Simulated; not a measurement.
**Geometry relaxation, with input and output: InGaAs2 (part 1 of 2)**

The run: geometry relaxation of InGaAs2 (R3m, 4 atoms in the cell). Method and program: DFT r2SCAN, scalar-relativistic, plane waves, PAW, no spin polarisation.

The structure was made by swapping elements on the sites of another compound; it need not be a known phase. It belongs to a series of runs on one base structure; here: Al -> In on all its sites, cell and atoms relaxed. Figures and captions count atoms from 1; the log counts them from 0 in places.

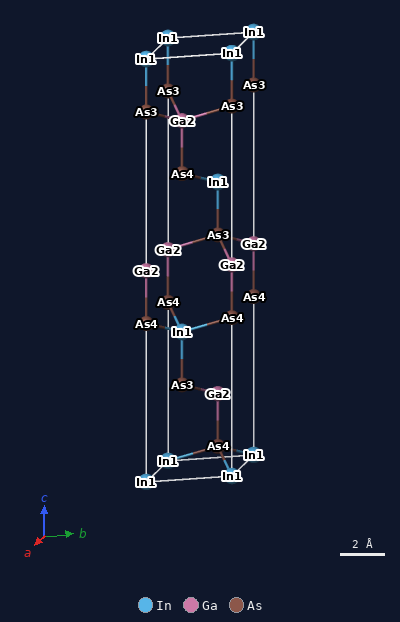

Fig. 1: The starting structure (ball-and-stick view of the cell 3 times as large as that of the calculation, set on its symmetry axes, seen slightly off an axis; atoms are numbered from 1 in the order of the input). An atom can appear more than once, as a periodic image. Near neighbours in the periodic cell (some may lie outside the picture): In has 4 As at 2.52 to 2.53 Å; Ga has 4 As at 2.53 Å; As has 3 Ga at 2.53 Å and 1 In at 2.53 Å; As has 1 Ga at 2.53 Å and 3 In at 2.52 Å.

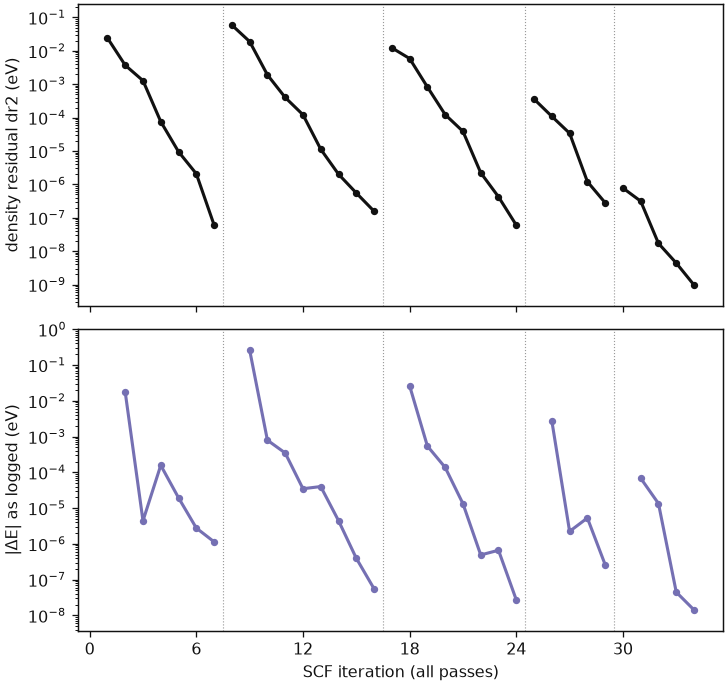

Fig. 2: Convergence of the self-consistent field: density residual dr2 and size of the energy change against the SCF iteration. The dotted lines part the SCF passes of the relaxation: geometry steps, rejected trials and re-solves on a re-selected basis. The 5 passes take 5 to 9 iterations each, 34 in all.

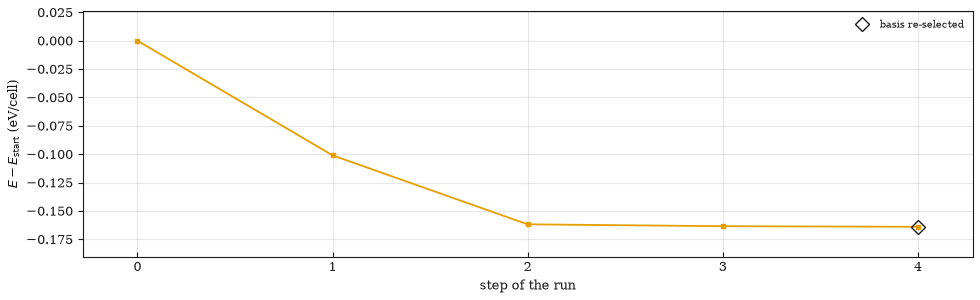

Fig. 3: Progress of the relaxation, step by step (the first geometry is step 0 here and step 1 in the log).

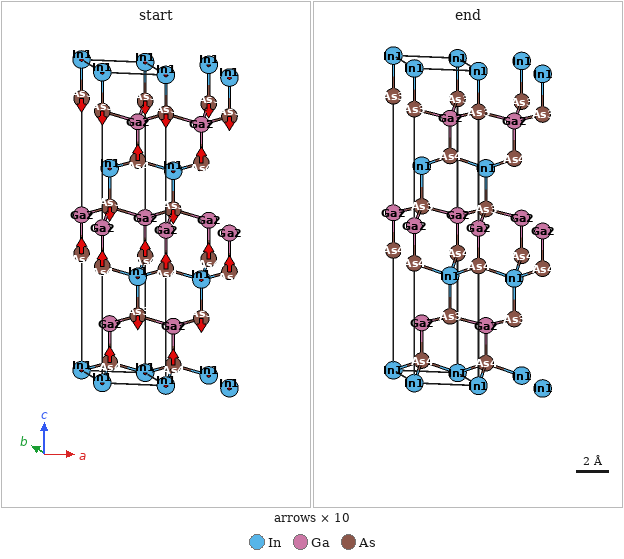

Fig. 4: Before (left) and after (right) the relaxation, at one scale (ball-and-stick view of the cell 3 times as large as that of the calculation, set on its symmetry axes, repeated 2 × 1 × 1, seen slightly off an axis). The red arrows give the displacements (without the part carried along by the change of the cell), magnified 10 times. The energy falls by 0.163 eV per cell of the calculation in 3 geometry steps. The largest force component goes from 1.4 to 0.035 eV/Å. Pressure: 2.80 GPa at the start and −0.03 GPa at the end. As4 moves most relative to the cell: 0.11 Å. Largest moves by element: As 0.11 Å, In 0.02 Å. Ga stays in place. The volume changes by +3.1 %, with a = b 4.127 → 4.164 Å (+0.9 %), c 20.217 → 20.479 Å (+1.3 %). Among the contacts that change: In1–As3 2.530 → 2.644 Å, Ga2–As4 2.528 → 2.452 Å, In1–As4 2.524 → 2.593 Å, Ga2–As3 2.530 → 2.522 Å. Among the angles that change: As4–In1–As4 109.7° → 106.8°, In1–As4–In1 109.7° → 106.8°, As3–In1–As4 109.2° → 112.0°. The space group stays R3m (No. 160). A last SCF at the same geometry on a re-selected plane-wave basis shifts the energy by −0.5 meV per cell of the calculation. (Atoms are counted from 1 in the order of the input.)

The input that produced these results follows, with the program's output.

Input
```yaml
crystal:
  lattice:
    - [2.0637010021, 1.1914783291, 6.7389802955]
    - [-2.0637010021, 1.1914783291, 6.7389802955]
    - [0.0, -2.3829566582, 6.7389802955]
  atoms:
    - { symbol: In, position: [0.9997014525, 0.9997014525, 0.9997014525] }
    - { symbol: Ga, position: [0.5002093936, 0.5002093936, 0.5002093936] }
    - { symbol: As, position: [0.1248616694, 0.1248616694, 0.1248616694] }
    - { symbol: As, position: [0.6252284846, 0.6252284846, 0.6252284846] }
basis:
  ecutwfc: 500
kpoints:
  mp_grid: { grid: [6, 6, 6] }
hamiltonian:
  xc: r2scan
scf:
  occupations: { method: gaussian, width: 0.1 }
output:
  forces: true
  stress: true
  eigenvalues: true
relax:
  adjacent_minimum: "off"
  f_tol: 0.05
  max_steps: 60
  cell: { stress_tol: 0.5 }
```

Command:
```bash
dft run input.yaml --threads 2 --pin off --max-ram 5120MiB --backend cpu --events-out ev --progress --plain --runs-dir out
```

The program's output
```
basis.fft_grid_basis auto: the FFT boxes are laid along the combinations [[1, 0, -1], [0, 1, -1], [0, 0, 1]] of the cell's own vectors, 4.127, 4.127 and 7.148 Å long. The dense box has 32×32×54 points. Along the cell's own vectors, as sized, it would have 54×54×54, 2.85 times as many. Of the 6 symmetry operations that the crystal satisfies within crystal.symmetry.tolerance (time reversal apart; of a slab, those that keep its plane) the dense box along the cell's own vectors carries 6, and the one as laid loses 4 of those. basis.fft_grid_basis: typed keeps the cell's own vectors: state it where this run's energies or levels are differenced outside the engine with another run's, or held beside a run that keeps those vectors.
Engine: dft, x86_64-unknown-linux-gnu
Pseudopotentials: kind: paw
Pseudopotential: In, paw, valence charge 13, recommended cutoff 500 eV (meta_gga), In.paw
Pseudopotential: Ga, paw, valence charge 13, recommended cutoff 500 eV (meta_gga), Ga.paw
Pseudopotential: As, paw, valence charge 15, recommended cutoff 500 eV (meta_gga), As.paw
Functional definition: r2SCAN
  parameter k0 = 0.174
  parameter k1 = 0.065
  parameter a1 = 4.9479
  exchange = r2scan_x(k0 = k0, k1 = k1, a1 = a1)
  correlation = r2scan_c
Crystal: 4 atoms, lattice volume = 99.421 Å³
Basis set: ecut = 500 eV, 2503 PW (Γ), FFT grids on a1−a3, a2−a3, a3, exchange–correlation on 128×128×216 points (64 copies of the dense FFT grid, shifted against one another)
Bands: 34, of which v1, the nominal top of the filled ones, is band 28 counted from 1 (27 counted from 0)
Symmetry: 6 space group operations
Space group: R3m (ITA 160), of the structure as read, at distance tolerance 4.6e-5 Å
k-points: 32 of 216 (time reversal used)
Non-local potential: In, projectors of the file, l = 0: 2, l = 1: 2, l = 2: 2, l = 3: 2
Non-local potential: Ga, projectors of the file, l = 0: 2, l = 1: 2, l = 2: 3, l = 3: 1
Non-local potential: As, projectors of the file, l = 0: 2, l = 1: 2, l = 2: 3, l = 3: 1
PAW form: soft (Blöchl's): semilocal exchange-correlation on the pseudo side does not see the compensation charge
PAW frozen core: In, regenerated for the run's functional (the file was generated under x = pbe(κ = 0.804, μ = 0.2195149727645171), c = pbe(β = 0.06672455060314922))
PAW frozen core: Ga, regenerated for the run's functional (the file was generated under x = pbe(κ = 0.804, μ = 0.2195149727645171), c = pbe(β = 0.06672455060314922))
PAW frozen core: As, regenerated for the run's functional (the file was generated under x = pbe(κ = 0.804, μ = 0.2195149727645171), c = pbe(β = 0.06672455060314922))
PAW one-centre angular grid: In, 590 points (default); XC on 289 of its mesh's 2783 points in the sphere
PAW one-centre angular grid: Ga, 590 points (default); XC on 160 Gauss nodes
PAW one-centre angular grid: As, 590 points (default); XC on 160 Gauss nodes
Initial density: superposition of atomic densities (neutral atoms: chi_scale 0, normalization atom), corrected by the library's trained network
Initial wavefunctions: pseudopotential atomic-orbital guess
Functional: x = r2scan, c = r2scan; τ floored in thin density (d = 2e-4 eV/Å³)
SCF iter   1: F=—  HF=-19132.600325 eV  |F-HF|=—  |Δ(HF+E_count)|=         —  Δρ=7.12e-3  dr2=2.43e-2  dr2_τ=1.56e-2  ethr=1.77e-3  ⟨swp⟩=5.9  Hψ=4449  notcnv=0
preconditioner: auto → Resta (q_TF=auto, 2.479 Å⁻¹)  ε∞=3.2  [insulator: Δε(μ)=0.348 eV  Ē_g=15.170 eV  σ=0.100 eV  W_gap=0.98  n_scr=28 (ndim 8)  ℏωp=22.3 eV  f_vac=0.094  D(μ)=0.01/eV (n_scr^D=0)  ε∞_Penn≈3.2]
SCF iter   2: F=—  HF=-19132.617811 eV  |F-HF|=—  |Δ(HF+E_count)|=   1.75e-2  Δρ=2.37e-3  dr2=3.71e-3  dr2_τ=1.07e-4  ethr=4.33e-5  ⟨swp⟩=2.0  Hψ=2387  notcnv=0  defer=45
SCF iter   3: F=—  HF=-19132.617815 eV  |F-HF|=—  |Δ(HF+E_count)|=   4.42e-6  Δρ=1.50e-3  dr2=1.28e-3  dr2_τ=1.78e-5  ethr=6.62e-6  ⟨swp⟩=2.8  Hψ=1583  notcnv=0  defer=45
SCF iter   4: F=—  HF=-19132.617973 eV  |F-HF|=—  |Δ(HF+E_count)|=   1.57e-4  Δρ=2.58e-4  dr2=7.58e-5  dr2_τ=1.55e-6  ethr=2.28e-6  ⟨swp⟩=2.0  Hψ=1615  notcnv=0  defer=45
SCF iter   5: F=—  HF=-19132.617992 eV  |F-HF|=—  |Δ(HF+E_count)|=   1.94e-5  Δρ=8.70e-5  dr2=9.51e-6  dr2_τ=1.61e-7  ethr=1.35e-7  ⟨swp⟩=2.0  Hψ=1939  notcnv=0  defer=45
SCF iter   6: F=—  HF=-19132.617995 eV  |F-HF|=—  |Δ(HF+E_count)|=   2.77e-6  Δρ=3.97e-5  dr2=2.08e-6  dr2_τ=2.75e-8  ethr=1.70e-8  ⟨swp⟩=2.0  Hψ=1939  notcnv=0  defer=45
SCF iter   7: F=-19132.617996 eV  HF=-19132.617996 eV  |F-HF|=3.91e-8  |Δ(HF+E_count)|=   1.14e-6  Δρ=7.03e-6  dr2=6.08e-8  dr2_τ=9.98e-10  ethr=1.79e-10  ⟨swp⟩=8.0  Hψ=5362  notcnv=0
SCF 1 converged in 7 iterations: F = -19132.617996 eV  dr2 = 6.08e-8
  greatest PAW one-centre occupation: 0.999 electrons in one spin orbital (limit 2), on the As atom at site 2 (counted from 0), in its partial waves of l = 2
relax step   1: F+E_penalty+E_count = -19132.61799591 eV  Δ(F+E_penalty+E_count) = +0.000e0 eV  max|allowed force component| = 1.363e0 eV/Å  Δτ_max = 0.0000 Å  P = +2.797 GPa  Ω = 99.421 Å³  (7 SCF iters, dr2 threshold 1.00e-7 eV, accepted)
Crystal: 4 atoms, lattice volume = 104.206 Å³
Basis set: ecut = 500 eV, 2683 PW (Γ), FFT grids on a1−a3, a2−a3, a3, exchange–correlation on 128×128×216 points (64 copies of the dense FFT grid, shifted against one another)
Initial density: handed on by an earlier stage of this run
Initial wavefunctions: those handed on with the density
iter 1 solved again at ethr=1.05e-4 eV; its pass at ethr=3.10e-3 eV (dr2=5.87e-2 eV) is discarded
SCF iter   1: F=—  HF=-19132.455023 eV  |F-HF|=—  |Δ(HF+E_count)|=         —  Δρ=7.35e-3  dr2=5.91e-2  dr2_τ=1.45e-1  ethr=1.05e-4  ⟨swp⟩=1.0  Hψ=5463  notcnv=0
preconditioner: auto → Resta (q_TF=auto, 2.460 Å⁻¹)  ε∞=3.2  [insulator: Δε(μ)=0.213 eV  Ē_g=14.805 eV  σ=0.100 eV  W_gap=0.86  n_scr=28 (ndim 8)  ℏωp=21.8 eV  f_vac=0.108  D(μ)=0.05/eV (n_scr^D=0)  ε∞_Penn≈3.2]
SCF iter   2: F=—  HF=-19132.717856 eV  |F-HF|=—  |Δ(HF+E_count)|=   2.63e-1  Δρ=4.67e-3  dr2=1.90e-2  dr2_τ=1.97e-4  ethr=1.05e-4  ⟨swp⟩=2.6  Hψ=1926  notcnv=0
preconditioner: auto → Kerker (q_TF=auto, 2.460 Å⁻¹)  [metal: Δε(μ)=0.096 eV  Ē_g=14.816 eV  σ=0.100 eV  W_gap=0.48  n_scr=28 (ndim 8)  ℏωp=21.8 eV  f_vac=0.105  D(μ)=0.13/eV (n_scr^D=0)]
SCF iter   3: F=—  HF=-19132.718646 eV  |F-HF|=—  |Δ(HF+E_count)|=   7.91e-4  Δρ=1.27e-3  dr2=1.91e-3  dr2_τ=6.98e-5  ethr=3.39e-5  ⟨swp⟩=3.0  Hψ=2113  notcnv=0
SCF iter   4: F=—  HF=-19132.718994 eV  |F-HF|=—  |Δ(HF+E_count)|=   3.47e-4  Δρ=5.02e-4  dr2=4.01e-4  dr2_τ=3.28e-6  ethr=3.41e-6  ⟨swp⟩=2.0  Hψ=1998  notcnv=0
SCF iter   5: F=—  HF=-19132.718959 eV  |F-HF|=—  |Δ(HF+E_count)|=   3.48e-5  Δρ=2.62e-4  dr2=1.22e-4  dr2_τ=1.10e-6  ethr=7.16e-7  ⟨swp⟩=2.0  Hψ=2015  notcnv=0
SCF iter   6: F=—  HF=-19132.718999 eV  |F-HF|=—  |Δ(HF+E_count)|=   4.00e-5  Δρ=7.85e-5  dr2=1.13e-5  dr2_τ=2.26e-7  ethr=2.18e-7  ⟨swp⟩=2.6  Hψ=1638  notcnv=0
SCF iter   7: F=—  HF=-19132.719004 eV  |F-HF|=—  |Δ(HF+E_count)|=   4.46e-6  Δρ=3.89e-5  dr2=2.02e-6  dr2_τ=4.70e-8  ethr=2.01e-8  ⟨swp⟩=2.0  Hψ=1658  notcnv=0
SCF iter   8: F=—  HF=-19132.719003 eV  |F-HF|=—  |Δ(HF+E_count)|=   3.96e-7  Δρ=1.85e-5  dr2=5.53e-7  dr2_τ=7.31e-9  ethr=7.14e-10  ⟨swp⟩=7.3  Hψ=5449  notcnv=0
SCF iter   9: F=-19132.719003 eV  HF=-19132.719003 eV  |F-HF|=4.01e-8  |Δ(HF+E_count)|=   5.55e-8  Δρ=7.35e-6  dr2=1.57e-7  dr2_τ=2.04e-9  ethr=7.14e-10  ⟨swp⟩=5.0  Hψ=4287  notcnv=0
SCF 2 converged in 9 iterations: F = -19132.719003 eV  dr2 = 1.57e-7
relax step   2: F+E_penalty+E_count = -19132.71900309 eV  Δ(F+E_penalty+E_count) = -1.010e-1 eV  max|allowed force component| = 7.828e-1 eV/Å  Δτ_max = 0.1728 Å  P = -1.175 GPa  Ω = 104.206 Å³  energy of the carried Pulay correction = -7.541e-4 eV  (9 SCF iters, dr2 threshold 4.00e-7 eV, accepted)
Crystal: 4 atoms, lattice volume = 102.947 Å³
Basis set: ecut = 500 eV, 2599 PW (Γ), FFT grids on a1−a3, a2−a3, a3, exchange–correlation on 128×128×216 points (64 copies of the dense FFT grid, shifted against one another)
iter 1 solved again at ethr=2.17e-5 eV; its pass at ethr=3.10e-3 eV (dr2=1.22e-2 eV) is discarded
```

The r2SCAN cell relaxation behind this (4 atoms in its input) needed 4.2 min on 2 threads of AMD EPYC (Zen 3), with a peak memory of 0.67 GiB. The host was shared, so the time is rough. The program was a development build.
